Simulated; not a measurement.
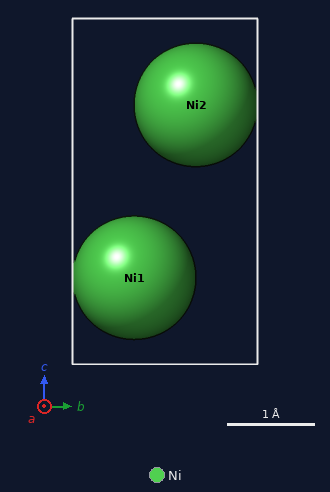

Fig. 1: The structure as given in the input (spheres-only view of the cell of the calculation, along the a axis; atoms are numbered from 1 in the order of the input).

## Ni: geometry relaxation (part 1 of 2)

System: Ni (2 atoms in the cell).
Method: DFT PBE, scalar-relativistic, plane waves, PAW, spin-polarised.

The structure was made by swapping elements on the sites of another compound; it need not be a known phase. It belongs to a series of runs on one base structure; here: Co -> Ni on all its sites, cell and atoms relaxed. Figures and captions count atoms from 1; the log counts them from 0 in places.

Log
```
Warning: the atoms were moved onto the symmetric positions of the space group found under crystal.symmetry.tolerance 1.0e-5 (fractional; no operation is sought that the atoms, as they stand in a round, miss by more than twice it, and no atom is moved by as much as it), and the run uses the moved positions. Before a round's move an operation carried an atom to 1.56e-5 Å from where it should land, the largest such distance. Atom 0 (counting from 0) moved farthest, by 7.79e-6 Å; the longest move in fractions of the cell, of whichever atom, is 0.19 of the tolerance, in 1 round. To run the atoms as typed, lower crystal.symmetry.tolerance until the operations that they miss are no longer found, or set crystal.symmetry.detect: false (a key that needs symmetry detection or time reversal refuses this as the deck is read). The positions used, in the order of the run's atom list: position: [0.6666666666666666, 0.3333333333333333, 0.25]; position: [0.3333333333333333, 0.6666666666666666, 0.75]; The lattice was moved too: crystal.lattice keeps the space group found at crystal.symmetry.tolerance 1.0e-5 only nearly: the operation that it misses by the most changes a squared length by the fraction 5.11e-11. The run uses the lattice that is a stretch of the typed one, with no rotation, onto the one that keeps every operation to a double's rounding (on a very oblique basis the stretch itself rounds by more); the deck's lattice vector that moved farthest moved by 3.49e-11 Å. To run the lattice as typed, set crystal.symmetry.detect: false, as for the atoms. crystal.lattice made exact, in Å and degrees: [[2.4657029376803012, 2.8867568489584676e-11, 0.0], [-1.2328514688651506, 2.135361382202626, 0.0], [0.0, 0.0, 3.9909458425]]. Pasted over the deck's crystal.lattice, beside positions in fractional coordinates, it runs the same cell (given as lengths and angles, that cell in the form's own orientation, a rigid turn of the misfit's size from the one run here, for which a checkpoint.post_process_only pass over this run's state can be refused: where this run relaxes nothing, give such a pass this deck's own crystal.lattice, as typed; behind a relaxation, as crystal.lattice, the state's own cell, identity.cell in its checkpoint.json), and a matrix so pasted ends this notice, except on a very skew basis of the lattice, where the rounding of the pasted numbers themselves can read as a misfit: the cell is then moved again, and that move is told again. The lattice as run is in this notice's lattice.as_run_ang field (Run.prep()["deck_notices"] in Python, the deck_notice line of an events file, deck_notices of dft run --dry-run=json, or deck_notices in record.json in the deck's checkpoint.write directory).
Engine: dft, x86_64-unknown-linux-gnu
Pseudopotentials: kind: paw
Pseudopotential: Ni, paw, valence charge 18, recommended cutoff 420 eV (normal), Ni.paw
Functional definition: PBE
  parameter kappa = 0.804
  parameter beta = 0.06672455060314922
  exchange = pbe_x(kappa = kappa, mu = beta*pi^2/3)
  correlation = pbe_c(beta = beta)
Crystal: 2 atoms, lattice volume = 21.013 Å³
Basis set: ecut = 420 eV, 391 PW (Γ), exchange–correlation on 36×36×54 points (8 copies of the dense FFT grid, shifted against one another)
Bands: 23, of which v1, the nominal top of the filled ones, is band 18 counted from 1 (17 counted from 0)
Symmetry: 24 space group operations
Space group: P63/mmc (ITA 194), of the structure as read, at distance tolerance 2.8e-5 Å
Magnetic group: BNS 194.263 (UNI 1493), of the structure as read, at distance tolerance 2.8e-5 Å
k-points: 76 of 864
Non-local potential: Ni, projectors of the file, l = 0: 3, l = 1: 2, l = 2: 3, l = 3: 1
PAW form: soft (Blöchl's): semilocal exchange-correlation on the pseudo side does not see the compensation charge
PAW one-centre angular grid: Ni, 590 points (default); XC on 64 Gauss nodes
Initial density: superposition of atomic densities (chi_scale 0.1, normalization cell)
Starting moments: Σ|m| = 1.64 μB on 2 of 2 sites
Initial wavefunctions: pseudopotential atomic-orbital guess
Functional: x = pbe(κ = 0.804, μ = 0.2195149727645171), c = pbe(β = 0.06672455060314922)
SCF iter   1: F=—  HF=-11677.775000 eV  |F-HF|=—  |Δ(HF+E_count)|=         —  Δρ=7.24e-2 (↑2.43e-2 ↓7.24e-2)  dr2=1.21e0  dr2_m=1.17e-1  M=1.666 μB ∫|m|=1.745 μB  β_m=0.30  ethr=3.10e-3  ⟨swp⟩=4.7  Hψ=12733  notcnv=0
Mixer restart at iter 1: flushing history
preconditioner: auto → none  [metal: Δε(μ)=0.001 eV  Ē_g=9.724 eV  σ=0.100 eV  W_gap=0.00  n_scr=8 (ndim 8)  ℏωp=36.2 eV  f_vac=0.000  D(μ)=3.77/eV (n_scr^D=66)  sad-step TF]
SCF iter   2: F=—  HF=-11677.599573 eV  |F-HF|=—  |Δ(HF+E_count)|=   1.75e-1  Δρ=2.06e-2 (↑2.06e-2 ↓1.13e-2)  dr2=2.50e-2  dr2_m=3.22e-2  M=1.564 μB ∫|m|=1.681 μB  β_m=0.30  ethr=3.10e-3  ⟨swp⟩=2.6  Hψ=6356  notcnv=0  defer=48
SCF iter   3: F=—  HF=-11678.212525 eV  |F-HF|=—  |Δ(HF+E_count)|=         —  Δρ=1.57e-2 (↑1.57e-2 ↓9.90e-3)  dr2=4.46e-2  dr2_m=4.59e-3  M=1.480 μB ∫|m|=1.613 μB  β_m=0.30  ethr=6.95e-5  ⟨swp⟩=2.1  Hψ=5732  notcnv=0  defer=48
Mixer restart at iter 3: flushing history
SCF iter   4: F=—  HF=-11678.675806 eV  |F-HF|=—  |Δ(HF+E_count)|=   4.63e-1  Δρ=9.81e-3 (↑9.81e-3 ↓6.04e-3)  dr2=1.83e-2  dr2_m=2.32e-3  M=1.472 μB ∫|m|=1.614 μB  β_m=0.57  ethr=6.95e-5  ⟨swp⟩=2.1  Hψ=6310  notcnv=0  defer=48
SCF iter   5: F=—  HF=-11679.294584 eV  |F-HF|=—  |Δ(HF+E_count)|=   6.19e-1  Δρ=1.27e-2 (↑1.03e-2 ↓1.27e-2)  dr2=6.50e-2  dr2_m=5.38e-4  M=1.439 μB ∫|m|=1.595 μB  β_m=0.44  ethr=5.10e-5  ⟨swp⟩=2.0  Hψ=6753  notcnv=0  defer=48
SCF iter   6: F=-11679.351332 eV  HF=-11679.384980 eV  |F-HF|=3.36e-2  |Δ(HF+E_count)|=   9.04e-2  Δρ=9.96e-3 (↑9.96e-3 ↓6.71e-3)  dr2=2.95e-2  dr2_m=5.35e-4  M=1.419 μB ∫|m|=1.586 μB  β_m=0.56  ethr=5.10e-5  ⟨swp⟩=2.0  Hψ=7332  notcnv=0  defer=50
SCF iter   7: F=-11679.374546 eV  HF=-11679.371427 eV  |F-HF|=3.12e-3  |Δ(HF+E_count)|=   1.36e-2  Δρ=3.27e-3 (↑1.05e-3 ↓3.27e-3)  dr2=2.04e-3  dr2_m=3.09e-4  M=1.416 μB ∫|m|=1.578 μB  β_m=0.78  ethr=5.10e-5  ⟨swp⟩=2.4  Hψ=7147  notcnv=0  defer=66
SCF iter   8: F=-11679.375692 eV  HF=-11679.375670 eV  |F-HF|=2.19e-5  |Δ(HF+E_count)|=   4.24e-3  Δρ=2.03e-4 (↑2.03e-4 ↓1.23e-4)  dr2=6.50e-6  dr2_m=3.26e-6  M=1.406 μB ∫|m|=1.568 μB  β_m=0.78  ethr=5.66e-6  ⟨swp⟩=2.1  Hψ=5275  notcnv=0  defer=63
SCF iter   9: F=-11679.375708 eV  HF=-11679.375706 eV  |F-HF|=2.14e-6  |Δ(HF+E_count)|=   3.54e-5  Δρ=1.19e-4 (↑6.30e-5 ↓1.19e-4)  dr2=3.38e-7  dr2_m=1.55e-6  M=1.405 μB ∫|m|=1.567 μB  β_m=0.89  ethr=1.81e-8  ⟨swp⟩=2.3  Hψ=6184  notcnv=0  defer=63
SCF iter  10: F=-11679.375708 eV  HF=-11679.375708 eV  |F-HF|=9.71e-8  |Δ(HF+E_count)|=   2.59e-6  Δρ=5.47e-5 (↑2.94e-5 ↓5.47e-5)  dr2=9.45e-8  dr2_m=3.35e-7  M=1.404 μB ∫|m|=1.566 μB  β_m=0.88  ethr=9.39e-10  ⟨swp⟩=2.1  Hψ=6051  notcnv=0  defer=63
SCF iter  11: F=-11679.375708 eV  HF=-11679.375708 eV  |F-HF|=1.79e-8  |Δ(HF+E_count)|=   3.27e-8  Δρ=1.28e-5 (↑1.28e-5 ↓4.71e-6)  dr2=2.11e-8  dr2_m=8.02e-9  M=1.404 μB ∫|m|=1.566 μB  β_m=0.88  ethr=2.62e-10  ⟨swp⟩=2.1  Hψ=4861  notcnv=0  defer=63
SCF iter  12: F=-11679.375708 eV  HF=-11679.375708 eV  |F-HF|=1.09e-11  |Δ(HF+E_count)|=   5.16e-9  Δρ=4.15e-6 (↑2.74e-6 ↓4.15e-6)  dr2=4.70e-10  dr2_m=2.22e-9  M=1.404 μB ∫|m|=1.566 μB  ethr=5.87e-11  ⟨swp⟩=3.7  Hψ=11904  notcnv=0
at 1 of the mixer's solves, the last at iteration 5, it left a direction of its history that read negative out of its fit and stepped the other way along it
SCF 1 converged in 12 iterations: F = -11679.375708 eV  dr2 = 4.70e-10
  greatest PAW one-centre occupation: 1.001 electrons in one spin orbital (limit 2), on the Ni atom at site 1 (counted from 0), in its partial waves of l = 1
relax step   1: F+E_penalty+E_count = -11679.37570817 eV  Δ(F+E_penalty+E_count) = +0.000e0 eV  max|allowed force component| = 2.660e-17 eV/Å  Δτ_max = 0.0000 Å  P = +8.817 GPa  Ω = 21.013 Å³  (12 SCF iters, dr2 threshold 1.00e-7 eV, accepted)
Crystal: 2 atoms, lattice volume = 21.420 Å³
Initial density: handed on by an earlier stage of this run
Starting moments: Σ|m| = 1.64 μB on 2 of 2 sites; this step starts from the density that it was given
Initial wavefunctions: those handed on with the density
iter 1 solved again at ethr=1.52e-5 eV; its pass at ethr=3.10e-3 eV (dr2=5.48e-3 eV) is discarded
SCF iter   1: F=—  HF=-11679.393837 eV  |F-HF|=—  |Δ(HF+E_count)|=         —  Δρ=3.70e-3 (↑2.86e-3 ↓3.70e-3)  dr2=5.46e-3  dr2_m=4.91e-5  M=1.400 μB ∫|m|=1.567 μB  β_m=0.65  ethr=1.52e-5  ⟨swp⟩=1.3  Hψ=16590  notcnv=0
preconditioner: auto → none  [metal: Δε(μ)=0.007 eV  Ē_g=10.276 eV  σ=0.100 eV  W_gap=0.04  n_scr=2 (ndim 8)  ℏωp=35.9 eV  f_vac=0.000  D(μ)=3.98/eV (n_scr^D=66)]
SCF iter   2: F=—  HF=-11679.396120 eV  |F-HF|=—  |Δ(HF+E_count)|=   2.28e-3  Δρ=5.64e-3 (↑4.71e-3 ↓5.64e-3)  dr2=1.18e-2  dr2_m=5.59e-5  M=1.410 μB ∫|m|=1.576 μB  β_m=0.27  ethr=1.52e-5  ⟨swp⟩=2.0  Hψ=6754  notcnv=0  recentre
SCF iter   3: F=—  HF=-11679.392143 eV  |F-HF|=—  |Δ(HF+E_count)|=   3.98e-3  Δρ=4.08e-4 (↑2.53e-4 ↓4.08e-4)  dr2=2.46e-5  dr2_m=9.83e-6  M=1.405 μB ∫|m|=1.572 μB  β_m=0.49  ethr=1.52e-5  ⟨swp⟩=2.5  Hψ=6106  notcnv=0
SCF iter   4: F=—  HF=-11679.392805 eV  |F-HF|=—  |Δ(HF+E_count)|=   6.62e-4  Δρ=6.33e-4 (↑1.26e-4 ↓6.33e-4)  dr2=4.91e-5  dr2_m=2.25e-5  M=1.410 μB ∫|m|=1.576 μB  β_m=0.74  ethr=6.85e-8  ⟨swp⟩=2.0  Hψ=6704  notcnv=0
SCF iter   5: F=—  HF=-11679.393167 eV  |F-HF|=—  |Δ(HF+E_count)|=   3.62e-4  Δρ=5.87e-4 (↑1.27e-4 ↓5.87e-4)  dr2=5.20e-5  dr2_m=1.26e-5  M=1.414 μB ∫|m|=1.580 μB  β_m=0.30  ethr=6.85e-8  ⟨swp⟩=2.0  Hψ=5120  notcnv=0
SCF iter   6: F=—  HF=-11679.393255 eV  |F-HF|=—  |Δ(HF+E_count)|=   8.82e-5  Δρ=1.68e-4 (↑1.68e-4 ↓1.45e-4)  dr2=5.37e-6  dr2_m=2.18e-6  M=1.415 μB ∫|m|=1.582 μB  β_m=0.71  ethr=6.85e-8  ⟨swp⟩=2.0  Hψ=6166  notcnv=0
SCF iter   7: F=—  HF=-11679.393287 eV  |F-HF|=—  |Δ(HF+E_count)|=   3.14e-5  Δρ=4.57e-5 (↑1.97e-5 ↓4.57e-5)  dr2=9.18e-8  dr2_m=1.40e-7  M=1.417 μB ∫|m|=1.584 μB  β_m=0.86  ethr=1.49e-8  ⟨swp⟩=2.1  Hψ=4863  notcnv=0
SCF iter   8: F=—  HF=-11679.393289 eV  |F-HF|=—  |Δ(HF+E_count)|=   1.92e-6  Δρ=2.24e-5 (↑3.41e-6 ↓2.24e-5)  dr2=5.82e-8  dr2_m=2.36e-8  M=1.417 μB ∫|m|=1.584 μB  β_m=0.93  ethr=2.55e-10  ⟨swp⟩=2.0  Hψ=6230  notcnv=0
SCF iter   9: F=-11679.393289 eV  HF=-11679.393289 eV  |F-HF|=1.22e-9  |Δ(HF+E_count)|=   2.75e-7  Δρ=3.14e-6 (↑1.13e-6 ↓3.14e-6)  dr2=1.76e-9  dr2_m=2.78e-10  M=1.418 μB ∫|m|=1.584 μB  ethr=1.62e-10  ⟨swp⟩=2.5  Hψ=12897  notcnv=0
SCF 2 converged in 9 iterations: F = -11679.393289 eV  dr2 = 1.76e-9
relax step   2: F+E_penalty+E_count = -11679.39328902 eV  Δ(F+E_penalty+E_count) = -1.758e-2 eV  max|allowed force component| = 4.626e-17 eV/Å  Δτ_max = 0.0000 Å  P = +4.437 GPa  Ω = 21.420 Å³  energy of the carried Pulay correction = -1.624e-4 eV  (9 SCF iters, dr2 threshold 2.00e-7 eV, accepted)
Crystal: 2 atoms, lattice volume = 21.852 Å³
iter 1 solved again at ethr=1.53e-5 eV; its pass at ethr=3.10e-3 eV (dr2=5.51e-3 eV) is discarded
SCF iter   1: F=—  HF=-11679.400905 eV  |F-HF|=—  |Δ(HF+E_count)|=         —  Δρ=3.75e-3 (↑2.91e-3 ↓3.75e-3)  dr2=5.66e-3  dr2_m=6.64e-5  M=1.414 μB ∫|m|=1.585 μB  β_m=0.65  ethr=1.53e-5  ⟨swp⟩=1.8  Hψ=16618  notcnv=0
preconditioner: auto → none  [metal: Δε(μ)=0.005 eV  Ē_g=10.118 eV  σ=0.100 eV  W_gap=0.03  n_scr=2 (ndim 8)  ℏωp=35.5 eV  f_vac=0.000  D(μ)=4.03/eV (n_scr^D=66)]
SCF iter   2: F=—  HF=-11679.403155 eV  |F-HF|=—  |Δ(HF+E_count)|=   2.25e-3  Δρ=5.56e-3 (↑4.81e-3 ↓5.56e-3)  dr2=1.21e-2  dr2_m=4.16e-5  M=1.422 μB ∫|m|=1.593 μB  β_m=0.28  ethr=1.53e-5  ⟨swp⟩=2.0  Hψ=6807  notcnv=0  recentre
SCF iter   3: F=—  HF=-11679.399115 eV  |F-HF|=—  |Δ(HF+E_count)|=   4.04e-3  Δρ=5.93e-4 (↑2.51e-4 ↓5.93e-4)  dr2=3.67e-5  dr2_m=1.85e-5  M=1.418 μB ∫|m|=1.589 μB  β_m=0.51  ethr=1.53e-5  ⟨swp⟩=2.8  Hψ=6469  notcnv=0
SCF iter   4: F=—  HF=-11679.399780 eV  |F-HF|=—  |Δ(HF+E_count)|=   6.64e-4  Δρ=6.14e-4 (↑1.28e-4 ↓6.14e-4)  dr2=6.14e-5  dr2_m=1.68e-5  M=1.423 μB ∫|m|=1.593 μB  β_m=0.76  ethr=1.02e-7  ⟨swp⟩=2.0  Hψ=6577  notcnv=0
SCF iter   5: F=—  HF=-11679.400064 eV  |F-HF|=—  |Δ(HF+E_count)|=   2.84e-4  Δρ=5.78e-4 (↑1.47e-4 ↓5.78e-4)  dr2=6.02e-5  dr2_m=1.09e-5  M=1.425 μB ∫|m|=1.596 μB  β_m=0.36  ethr=1.02e-7  ⟨swp⟩=2.0  Hψ=4899  notcnv=0
SCF iter   6: F=—  HF=-11679.400162 eV  |F-HF|=—  |Δ(HF+E_count)|=   9.80e-5  Δρ=1.53e-4 (↑1.53e-4 ↓1.36e-4)  dr2=4.09e-6  dr2_m=2.02e-6  M=1.427 μB ∫|m|=1.598 μB  β_m=0.73  ethr=1.02e-7  ⟨swp⟩=2.1  Hψ=5872  notcnv=0
SCF iter   7: F=—  HF=-11679.400200 eV  |F-HF|=—  |Δ(HF+E_count)|=   3.82e-5  Δρ=7.97e-5 (↑4.50e-5 ↓7.97e-5)  dr2=1.85e-6  dr2_m=1.02e-7  M=1.428 μB ∫|m|=1.600 μB  β_m=0.86  ethr=1.14e-8  ⟨swp⟩=2.0  Hψ=6241  notcnv=0
SCF iter   8: F=—  HF=-11679.400199 eV  |F-HF|=—  |Δ(HF+E_count)|=   5.91e-7  Δρ=1.61e-5 (↑1.85e-6 ↓1.61e-5)  dr2=2.29e-8  dr2_m=1.19e-8  M=1.428 μB ∫|m|=1.600 μB  β_m=0.93  ethr=5.14e-9  ⟨swp⟩=2.0  Hψ=4921  notcnv=0
SCF iter   9: F=-11679.400199 eV  HF=-11679.400199 eV  |F-HF|=1.62e-10  |Δ(HF+E_count)|=   6.54e-8  Δρ=1.39e-6 (↑5.81e-7 ↓1.39e-6)  dr2=1.86e-10  dr2_m=5.91e-11  M=1.428 μB ∫|m|=1.600 μB  ethr=6.35e-11  ⟨swp⟩=2.1  Hψ=11801  notcnv=0
SCF 3 converged in 9 iterations: F = -11679.400199 eV  dr2 = 1.86e-10
relax step   3: F+E_penalty+E_count = -11679.40019934 eV  Δ(F+E_penalty+E_count) = -6.910e-3 eV  max|allowed force component| = 6.708e-17 eV/Å  Δτ_max = 0.0000 Å  P = +0.271 GPa  Ω = 21.852 Å³  energy of the carried Pulay correction = -3.320e-4 eV  (9 SCF iters, dr2 threshold 2.00e-7 eV, accepted)
Crystal: 2 atoms, lattice volume = 21.884 Å³
iter 1 solved again at ethr=1.27e-7 eV; its pass at ethr=3.10e-3 eV (dr2=4.57e-5 eV) is discarded
```

Cost: the PBE cell relaxation behind this (2 atoms in its input) took 11 s of wall time on one thread of AMD EPYC 9R45 (Zen 5), with a peak memory of 0.42 GiB. The host was shared, and the program was a development build.
